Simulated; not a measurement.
# How settings change the result for liquid (Cs,Li)F at 900 K (112 atoms)

Aim: see how far forces, energy, pressure and gap of liquid (Cs,Li)F at 900 K (112 atoms) move when the settings change, and what each change costs. A setting counts as converged where the r.m.s. difference of forces stays under 1 % of the r.m.s. force.

Method: Kohn-Sham DFT, PBE, PAW (set soft_2), plane waves.

**1. Starting point**

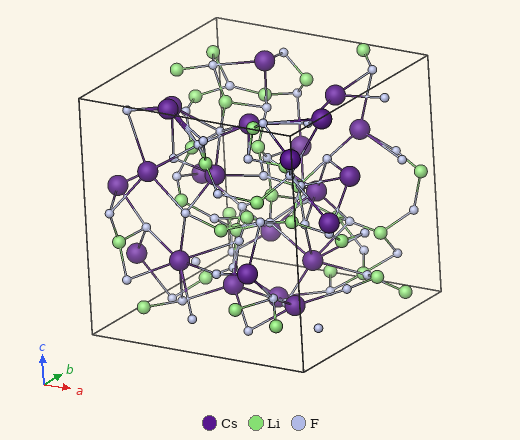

The starting structure, seen slightly off an axis (caesium purple, lithium green, fluorine light blue). Bonds to atoms that aren't drawn are left out. Some periodic images of atoms are drawn too.

The cell holds 112 atoms: 22 Cs, 34 Li and 56 F. Its edges and angles: a = 13.151 Å, b = 13.151 Å, c = 13.151 Å, α = 90.0°, β = 90.0°, γ = 90.0°. 112 atoms (22 Cs, 34 Li, 56 F) placed at random at 2.94 g/cm³, melted at 1600 K for 10 ps at fixed volume with the Lennard-Jones and Coulomb ion parameters for SPC/E (Joung and Cheatham, J. Phys. Chem. B 112, 9020 (2008)), full charges. Snapshot at the end of a hold of 15 ps at 900 K and zero pressure.

What the set-up can't give: The starting topology of bonds comes from the classical model, and needn't be the one that DFT or experiment would give. The ion parameters were fitted for water, not for melts, so the density of this cell may lie well off the real melt's. The Brillouin zone is sampled at Γ only, in a cell whose shortest periodic width is 13 Å. No spin–orbit coupling is included, so levels derived from the heavy atoms are approximate.

**2. Plane-wave single point**

The first run fixes the reference, at a cutoff of 420 eV.

Contents of input.yaml:

```yaml
crystal:
  lattice:
    - [13.15098, 0.0, 0.0]
    - [0.0, 13.15098, 0.0]
    - [0.0, 0.0, 13.15098]
  atoms:
    - { symbol: Cs, position: [0.32982, 0.15839, 0.31234] }
    - { symbol: Cs, position: [0.66083, 0.60833, 0.21148] }
    - { symbol: Cs, position: [0.44494, 0.6678, 0.0018] }
    - { symbol: Cs, position: [0.77933, 0.659, 0.91291] }
    - { symbol: Cs, position: [0.3378, 0.12624, 0.9659] }
    - { symbol: Cs, position: [0.528, 0.41196, 0.83522] }
    - { symbol: Cs, position: [0.76223, 0.84231, 0.70244] }
    - { symbol: Cs, position: [0.01365, 0.32547, 0.23578] }
    - { symbol: Cs, position: [0.44247, 0.36149, 0.15919] }
    - { symbol: Cs, position: [0.73854, 0.02941, 0.36448] }
    - { symbol: Cs, position: [0.07185, 0.7301, 0.44474] }
    - { symbol: Cs, position: [0.99988, 0.2401, 0.55022] }
    - { symbol: Cs, position: [0.97394, 0.02978, 0.8866] }
    - { symbol: Cs, position: [0.40632, 0.94563, 0.53906] }
    - { symbol: Cs, position: [0.72678, 0.36798, 0.11341] }
    - { symbol: Cs, position: [0.40704, 0.3286, 0.62842] }
    - { symbol: Cs, position: [0.94742, 0.3063, 0.9596] }
    - { symbol: Cs, position: [0.91554, 0.52784, 0.63575] }
    - { symbol: Cs, position: [0.28681, 0.87569, 0.18421] }
    - { symbol: Cs, position: [0.62157, 0.72052, 0.46057] }
    - { symbol: Cs, position: [0.20796, 0.34393, 0.88195] }
    - { symbol: Cs, position: [0.21471, 0.13977, 0.67698] }
    - { symbol: Li, position: [0.26401, 0.64222, 0.80788] }
    - { symbol: Li, position: [0.44867, 0.47478, 0.40503] }
    - { symbol: Li, position: [0.5245, 0.17478, 0.4655] }
    - { symbol: Li, position: [0.74243, 0.83906, 0.09105] }
    - { symbol: Li, position: [0.70811, 0.97859, 0.98323] }
    - { symbol: Li, position: [0.18641, 0.54597, 0.084] }
    - { symbol: Li, position: [0.42023, 0.62344, 0.64822] }
    - { symbol: Li, position: [0.75633, 0.09883, 0.64554] }
    - { symbol: Li, position: [0.75986, 0.30812, 0.72844] }
    - { symbol: Li, position: [0.47874, 0.90429, 0.84717] }
    - { symbol: Li, position: [0.51978, 0.93498, 0.03189] }
    - { symbol: Li, position: [0.56078, 0.94531, 0.26284] }
    - { symbol: Li, position: [0.30949, 0.85541, 0.77268] }
    - { symbol: Li, position: [0.94944, 0.82367, 0.05051] }
    - { symbol: Li, position: [0.07446, 0.59091, 0.93147] }
    - { symbol: Li, position: [0.6001, 0.1326, 0.1556] }
    - { symbol: Li, position: [0.39547, 0.73515, 0.40178] }
    - { symbol: Li, position: [0.05319, 0.74312, 0.76352] }
    - { symbol: Li, position: [0.87596, 0.50327, 0.36397] }
    - { symbol: Li, position: [0.08923, 0.09453, 0.37427] }
    - { symbol: Li, position: [0.18227, 0.50641, 0.64752] }
    - { symbol: Li, position: [0.12728, 0.77651, 0.95081] }
    - { symbol: Li, position: [0.94601, 0.63567, 0.17784] }
    - { symbol: Li, position: [0.8482, 0.82052, 0.28567] }
    - { symbol: Li, position: [0.74786, 0.34804, 0.47651] }
    - { symbol: Li, position: [0.52157, 0.09783, 0.77395] }
    - { symbol: Li, position: [0.19604, 0.39092, 0.46598] }
    - { symbol: Li, position: [0.98331, 0.9296, 0.52987] }
    - { symbol: Li, position: [0.82139, 0.08738, 0.13672] }
    - { symbol: Li, position: [0.31323, 0.59671, 0.28885] }
    - { symbol: Li, position: [0.68849, 0.2006, 0.91543] }
    - { symbol: Li, position: [0.67237, 0.51999, 0.55758] }
    - { symbol: Li, position: [0.14331, 0.16228, 0.08359] }
    - { symbol: Li, position: [0.03169, 0.96625, 0.18568] }
    - { symbol: F, position: [0.82892, 0.99048, 0.5714] }
    - { symbol: F, position: [0.08677, 0.89059, 0.05938] }
    - { symbol: F, position: [0.57848, 0.52521, 0.04734] }
    - { symbol: F, position: [0.79899, 0.11033, 0.98488] }
    - { symbol: F, position: [0.74403, 0.1927, 0.20628] }
    - { symbol: F, position: [0.6392, 0.22614, 0.76873] }
    - { symbol: F, position: [0.49688, 0.33863, 0.36012] }
    - { symbol: F, position: [0.99632, 0.78313, 0.63154] }
    - { symbol: F, position: [0.37649, 0.1506, 0.5233] }
    - { symbol: F, position: [0.39235, 0.88195, 0.9553] }
    - { symbol: F, position: [0.54982, 0.08847, 0.31383] }
    - { symbol: F, position: [0.85498, 0.1962, 0.74209] }
    - { symbol: F, position: [0.73465, 0.64171, 0.6419] }
    - { symbol: F, position: [0.51247, 0.51618, 0.57767] }
    - { symbol: F, position: [0.68027, 0.22611, 0.50721] }
    - { symbol: F, position: [0.6282, 0.01527, 0.69131] }
    - { symbol: F, position: [0.58062, 0.24486, 0.02451] }
    - { symbol: F, position: [0.17512, 0.80945, 0.80493] }
    - { symbol: F, position: [0.10303, 0.59611, 0.75799] }
    - { symbol: F, position: [0.68666, 0.84495, 0.30023] }
    - { symbol: F, position: [0.29503, 0.4722, 0.37734] }
    - { symbol: F, position: [0.10042, 0.51126, 0.51098] }
    [... 28 atom lines left out ...]
    - { symbol: F, position: [0.84844, 0.93106, 0.16132] }
    - { symbol: F, position: [0.83497, 0.72937, 0.13629] }
    - { symbol: F, position: [0.81447, 0.87816, 0.95079] }
    - { symbol: F, position: [0.05797, 0.67148, 0.08877] }
    - { symbol: F, position: [0.79935, 0.42587, 0.87787] }
    - { symbol: F, position: [0.12379, 0.24091, 0.39182] }
kpoints:
  mp_grid: { grid: [1, 1, 1] }
hamiltonian:
  xc: pbe
scf:
  occupations: { method: fixed }
output:
  forces: true
  stress: true
  populations: true
  dos:
    method: { smearing: { sigma: 0.1 } }
    de: 0.1
    projected: { site_lists: { Cs: [Cs], F: [F], Li: [Li] } }
  eigenvalues: true
  write_density: true
  write_potential: true
  volumetric_format: npy
```

Started as:

```sh
> dft run input.yaml --threads 8 --pin off --max-ram 15872MiB --backend cpu --events-out ev --progress --plain --runs-dir out
```

Numbers of over 12 decimals in the logs are rounded to 6 here.

Output:

```text
Engine: dft, x86_64-unknown-linux-gnu
Pseudopotentials: kind: paw
Pseudopotential: Cs, paw, valence charge 9, recommended cutoff 420 eV (normal), Cs.paw
Pseudopotential: Li, paw, valence charge 3, recommended cutoff 420 eV (normal), Li.paw
Pseudopotential: F, paw, valence charge 7, recommended cutoff 420 eV (normal), F.paw
[... 5 lines on functional and potentials left out ...]
Crystal: 112 atoms, lattice volume = 2274.439 Å³
Basis set: ecut = 420 eV, 44299 PW (Γ), exchange–correlation on 180×180×180 points (8 copies of the dense FFT grid, shifted against one another)
Bands: 458, of which v1, the nominal top of the filled ones, is band 346 counted from 1 (345 counted from 0)
Symmetry: 1 space group operations
Space group: P1 (ITA 1), of the structure as read, at distance tolerance 1.3e-4 Å
k-points: 1
[... 7 lines on functional and potentials left out ...]
Initial density: superposition of atomic densities (neutral atoms: chi_scale 0, normalization atom), corrected by the library's trained network
Initial wavefunctions: pseudopotential atomic-orbital guess
Functional: x = pbe(κ = 0.804, μ = 0.219515), c = pbe(β = 0.066725)
SCF iter   1: F=—  HF=-177123.124422 eV  |F-HF|=—  |Δ(HF+E_count)|=         —  Δρ=1.15e-3  dr2=5.51e-2  ethr=1.77e-3  ⟨swp⟩=5.0  Hψ=1632  notcnv=0  defer=110
preconditioner: auto → Resta (q_TF=auto, 2.238 Å⁻¹)  ε∞=2.8  [insulator: Δε(μ)=4.605 eV  Ē_g=14.648 eV  n_scr=436 (ndim 8)  ℏωp=19.4 eV  f_vac=0.178  ε∞_Penn≈2.8]
SCF iter   2: F=—  HF=-177123.120004 eV  |F-HF|=—  |Δ(HF+E_count)|=   4.42e-3  Δρ=6.43e-4  dr2=1.60e-2  ethr=7.96e-6  ⟨swp⟩=2.0  Hψ=687  notcnv=0  defer=110
SCF iter   3: F=—  HF=-177123.120401 eV  |F-HF|=—  |Δ(HF+E_count)|=   3.96e-4  Δρ=4.27e-4  dr2=5.44e-3  ethr=2.31e-6  ⟨swp⟩=3.0  Hψ=663  notcnv=0  defer=110
SCF iter   4: F=—  HF=-177123.119685 eV  |F-HF|=—  |Δ(HF+E_count)|=   7.16e-4  Δρ=1.04e-4  dr2=3.83e-4  ethr=7.87e-7  ⟨swp⟩=3.0  Hψ=663  notcnv=0  defer=110
SCF iter   5: F=—  HF=-177123.119742 eV  |F-HF|=—  |Δ(HF+E_count)|=   5.65e-5  Δρ=5.44e-5  dr2=4.99e-5  ethr=5.54e-8  ⟨swp⟩=2.0  Hψ=649  notcnv=0  defer=110
SCF iter   6: F=—  HF=-177123.119915 eV  |F-HF|=—  |Δ(HF+E_count)|=   1.74e-4  Δρ=2.88e-5  dr2=1.28e-5  ethr=7.22e-9  ⟨swp⟩=2.0  Hψ=804  notcnv=0  defer=109
SCF iter   7: F=—  HF=-177123.119916 eV  |F-HF|=—  |Δ(HF+E_count)|=   3.18e-7  Δρ=5.34e-6  dr2=7.79e-7  ethr=1.86e-9  ⟨swp⟩=2.0  Hψ=648  notcnv=0  defer=109
SCF iter   8: F=—  HF=-177123.119916 eV  |F-HF|=—  |Δ(HF+E_count)|=   7.32e-7  Δρ=3.51e-6  dr2=2.09e-7  ethr=1.13e-10  ⟨swp⟩=2.0  Hψ=660  notcnv=0  defer=109
SCF iter   9: F=-177123.119916 eV  HF=-177123.119916 eV  |F-HF|=2.10e-9  |Δ(HF+E_count)|=   1.60e-8  Δρ=1.08e-6  dr2=2.20e-8  ethr=1.45e-11  ⟨swp⟩=23.0  Hψ=4160  notcnv=0
SCF 1 converged in 9 iterations: F = -177123.119916 eV  dr2 = 2.20e-8
  greatest PAW one-centre occupation: 1.000 electrons in one spin orbital (limit 2), on the Li atom at site 30 (counted from 0), in its partial waves of l = 0
SCF converged after 9 iterations
Free energy (F): -177123.119916 eV
Harris-Foulkes:  -177123.119916 eV  (|F-HF|=2.10e-9)
Internal energy: -177123.119916 eV  (E = F + TS)
E sigma→0 (E₀):  -177123.119916 eV
Fermi energy:    0.756189 eV
--- Per-component energies (eV) ---
  E_band       = -6545.598233
  E_kinetic    = 15448.691263
  E_local      = -53433.003315  (includes V_loc(G=0)·N_el)
  E_nonlocal   = 3634.704921
  E_hartree    = 20709.124786
  E_xc         = -8720.764699
  E_vxc        = -9043.796814  (∫ρ·V_xc dr)
  E_paw        = -123396.986508  (= ΣΔE_a)
  E_vpaw       = -4570.560654  (= ΣTr[D̂ρ^β])
  E_aug_tail   = 0.115756  (compensation charges beyond the density's cutoff)
  E_ewald      = -31365.002120
  E_smearing   = -0.000000  (= −TS)
  E_closure    = 0.000000  (closes the sum)
  Σ components = -177123.119916   (vs F -177123.119916, Δ=0.00e0)
--- Forces (eV/Å), atoms counted from 1 ---
  atom   1  Cs     0.19594011    -0.04530248    -0.23703300
  atom   2  Cs     0.15846460     0.53644074     0.43295399
  atom   3  Cs    -0.60029208     0.27008797    -0.17157781
  atom   4  Cs    -0.49366155    -0.52632656     0.17968270
  atom   5  Cs     0.97003099    -1.08334642     0.12177389
  atom   6  Cs     0.69975466     0.14201557     0.71487802
  atom   7  Cs     0.09470774     0.26212498     0.15176153
  atom   8  Cs     0.07617488     0.32307457     0.07208755
  atom   9  Cs    -0.12708256     0.50635263    -0.08838578
  atom  10  Cs     0.96909179     0.68228815     0.60251065
  atom  11  Cs     0.27724411    -0.39204205    -0.27799971
  atom  12  Cs    -0.96567927     0.19790575     0.71271525
  atom  13  Cs    -0.71926192    -0.70053283    -0.24555759
  atom  14  Cs     0.22949510    -0.13151374     0.00969285
[...]
atom 111  F     -0.27654688    -0.35126379    -0.21101486
  atom 112  F      0.57918157    -0.28245687    -0.01015139
  max |Σ_I F_I| component: 1.05e-4 eV/Å
--- Stress (GPa, compression-positive) ---
       -1.978932       0.000986       0.327186
        0.000986      -1.985122       0.302413
        0.327185       0.302413      -1.956893
  P = ⅓ Tr σ = -1.9736 GPa (-19.736 kbar)
--- Band table (eV) ---
  k-point 0: bands = ["-43.5918", "-43.1496", "-43.1321", "-42.9237", [... 442 levels ...], "10.2137", "10.2477", "10.2593", "10.2991", "10.3251", "10.3562", "10.3854", "10.4196", "10.4293", "10.4933", "10.5167", "10.5376"]
--- Löwdin populations: 112 sites ---
  site symbol       q [e]
     0     Cs      8.0703
     1     Cs      8.0691
     2     Cs      8.0610
[...]
111      F      7.7716
  spilling = 0.006654 (of n_electrons = 692.000000)
```

Run time: 14 s. Hardware: 8 threads of Intel Xeon Platinum 8488C (Sapphire Rapids), shared host; peak memory 3.2 GiB.

The column dr2 measures how far the density is from self-consistency, as an energy; F and HF (Harris–Foulkes) agree once it is small.

Numbers from this run:

| Quantity | Value |
| --- | --- |
| free energy | -177123.1199 eV |
| free energy per atom | -1581.4564 eV/atom |
| SCF cycles | 9 |
| pressure | -1.974 GPa |
| r.m.s. force component | 0.3988 eV/Å |
| longest force | 1.613 eV/Å |
| Fermi energy | 0.7562 eV |
| gap (highest filled to lowest empty level) | 4.692 eV |
| spilling of the projection | 0.006654 |

The r.m.s. force component of 0.40 eV/Å and the pressure of -2.0 GPa set the scale for the differences below.

**3. Functional BLYP**

BLYP pairs Becke exchange with LYP correlation, a common choice for molecules and liquids; it tends to underbind solids.

This step: Kohn-Sham DFT, BLYP, PAW (set soft_2), plane waves.

input.yaml: that of step 2 with these lines changed.

```diff
@@ -10,3 +10,3 @@
 hamiltonian:
-  xc: pbe
+  xc: blyp
 scf:
@@ -22,4 +22 @@
   eigenvalues: true
-  write_density: true
-  write_potential: true
-  volumetric_format: npy
```

Output:

```text
[...]
Crystal: 112 atoms, lattice volume = 2274.439 Å³
Basis set: ecut = 420 eV, 44299 PW (Γ), exchange–correlation on 180×180×180 points (8 copies of the dense FFT grid, shifted against one another)
Bands: 458, of which v1, the nominal top of the filled ones, is band 346 counted from 1 (345 counted from 0)
Symmetry: 1 space group operations
[...]
k-points: 1
[...]
SCF iter   1: F=—  HF=-177692.517676 eV  |F-HF|=—  |Δ(HF+E_count)|=         —  Δρ=7.11e-3  dr2=5.45e-1  ethr=1.77e-3  ⟨swp⟩=5.0  Hψ=1632  notcnv=0  defer=110
[...]
SCF iter   8: F=—  HF=-177692.349370 eV  |F-HF|=—  |Δ(HF+E_count)|=   1.23e-6  Δρ=3.92e-6  dr2=3.79e-7  ethr=1.36e-9  ⟨swp⟩=2.0  Hψ=659  notcnv=0  defer=108
SCF iter   9: F=-177692.349371 eV  HF=-177692.349371 eV  |F-HF|=2.49e-8  |Δ(HF+E_count)|=   4.60e-7  Δρ=1.98e-6  dr2=6.64e-8  ethr=1.45e-11  ⟨swp⟩=19.0  Hψ=3224  notcnv=0
SCF 1 converged in 9 iterations: F = -177692.349371 eV  dr2 = 6.64e-8
[...]
SCF converged after 9 iterations
Free energy (F): -177692.349371 eV
[...]
Internal energy: -177692.349371 eV  (E = F + TS)
E sigma→0 (E₀):  -177692.349371 eV
Fermi energy:    0.898109 eV
[...]
Σ components = -177692.349371   (vs F -177692.349371, Δ=0.00e0)
--- Forces (eV/Å), atoms counted from 1 ---
  atom   1  Cs     0.18079035    -0.03314099    -0.25544334
  atom   2  Cs     0.16287469     0.59023446     0.47666398
  atom   3  Cs    -0.67578177     0.27853497    -0.19133476
  atom   4  Cs    -0.57114445    -0.60958634     0.15719402
[...]
atom 112  F      0.65055819    -0.30426519    -0.02535908
  max |Σ_I F_I| component: 1.24e-4 eV/Å
--- Stress (GPa, compression-positive) ---
       -1.240282      -0.013037       0.350096
       -0.013039      -1.191037       0.302894
        0.350097       0.302894      -1.218004
  P = ⅓ Tr σ = -1.2164 GPa (-12.164 kbar)
--- Band table (eV) ---
[...]
--- Löwdin populations: 112 sites ---
  site symbol       q [e]
     0     Cs      8.0689
     1     Cs      8.0679
     2     Cs      8.0598
[...]
111      F      7.7735
  spilling = 0.006571 (of n_electrons = 692.000000)
```

Elapsed: 12 s, on 8 threads; peak memory 3.2 GiB.

Forces differ from the reference by 36 meV/Å r.m.s., 9.0 % of their size; the pressure by +0.76 GPa and the gap by +0.080 eV.

**4. Dispersion D3(BJ)+ATM**

Semilocal functionals miss long-range dispersion, so a term for it is added. Such a term doesn't depend on the density, so the levels stay.

This step: Kohn-Sham DFT, PBE+D3(BJ) with three-body term, PAW (set soft_2), plane waves.

input.yaml: that of step 3 with these lines changed.

```diff
@@ -10,3 +10,4 @@
 hamiltonian:
-  xc: blyp
+  xc: pbe
+  dispersion: d3bjatm
 scf:
@@ -18,3 +19,3 @@
   dos:
-    method: { smearing: { sigma: 0.1 } }
+    method: { smearing: { sigma: 0.15 } }
     de: 0.1
```

Output:

```text
[...]
Crystal: 112 atoms, lattice volume = 2274.439 Å³
Basis set: ecut = 420 eV, 44299 PW (Γ), exchange–correlation on 180×180×180 points (8 copies of the dense FFT grid, shifted against one another)
Bands: 458, of which v1, the nominal top of the filled ones, is band 346 counted from 1 (345 counted from 0)
Symmetry: 1 space group operations
[...]
k-points: 1
[...]
SCF iter   1: F=—  HF=-177135.342408 eV  |F-HF|=—  |Δ(HF+E_count)|=         —  Δρ=1.15e-3  dr2=5.51e-2  ethr=1.77e-3  ⟨swp⟩=5.0  Hψ=1632  notcnv=0  defer=110
[...]
SCF iter   8: F=—  HF=-177135.337902 eV  |F-HF|=—  |Δ(HF+E_count)|=   7.32e-7  Δρ=3.51e-6  dr2=2.09e-7  ethr=1.13e-10  ⟨swp⟩=2.0  Hψ=660  notcnv=0  defer=109
SCF iter   9: F=-177135.337902 eV  HF=-177135.337902 eV  |F-HF|=2.07e-9  |Δ(HF+E_count)|=   1.59e-8  Δρ=1.08e-6  dr2=2.20e-8  ethr=1.45e-11  ⟨swp⟩=19.0  Hψ=3132  notcnv=0
SCF 1 converged in 9 iterations: F = -177135.337902 eV  dr2 = 2.20e-8
[...]
SCF converged after 9 iterations
Free energy (F): -177135.337902 eV
[...]
Internal energy: -177135.337902 eV  (E = F + TS)
E sigma→0 (E₀):  -177135.337902 eV
Fermi energy:    0.756189 eV
[...]
Σ components = -177135.337902   (vs F -177135.337902, Δ=0.00e0)
--- Forces (eV/Å), atoms counted from 1 ---
  atom   1  Cs     0.20115630    -0.04345037    -0.24529673
  atom   2  Cs     0.15911559     0.55100002     0.44225364
  atom   3  Cs    -0.61273493     0.28924989    -0.17060664
  atom   4  Cs    -0.48268697    -0.51484417     0.18736240
[...]
atom 112  F      0.58259320    -0.28369678    -0.00817314
  max |Σ_I F_I| component: 1.05e-4 eV/Å
--- Stress (GPa, compression-positive) ---
       -2.798154      -0.000574       0.329931
       -0.000573      -2.807059       0.301535
        0.329930       0.301535      -2.776406
  P = ⅓ Tr σ = -2.7939 GPa (-27.939 kbar)
--- Band table (eV) ---
[...]
--- Löwdin populations: 112 sites ---
  site symbol       q [e]
     0     Cs      8.0703
     1     Cs      8.0691
     2     Cs      8.0610
[...]
111      F      7.7716
  spilling = 0.006654 (of n_electrons = 692.000000)
```

Run time: 13 s. Hardware: 8 threads; peak memory 3.2 GiB.

Forces differ from the reference by 6.6 meV/Å r.m.s., 1.7 % of their size; the pressure by -0.82 GPa.

(Continued in part 2 of 3.)

[Logs are printed without paths, hosts, clocks, repeated set-up lines and the standing remarks that a program may print on its own settings, such as how far it seeks lower states.]

[Hosts, paths, dates, database ids (printed as entryN), source tags and the programs' standing remarks are cut or masked in the printed files.]
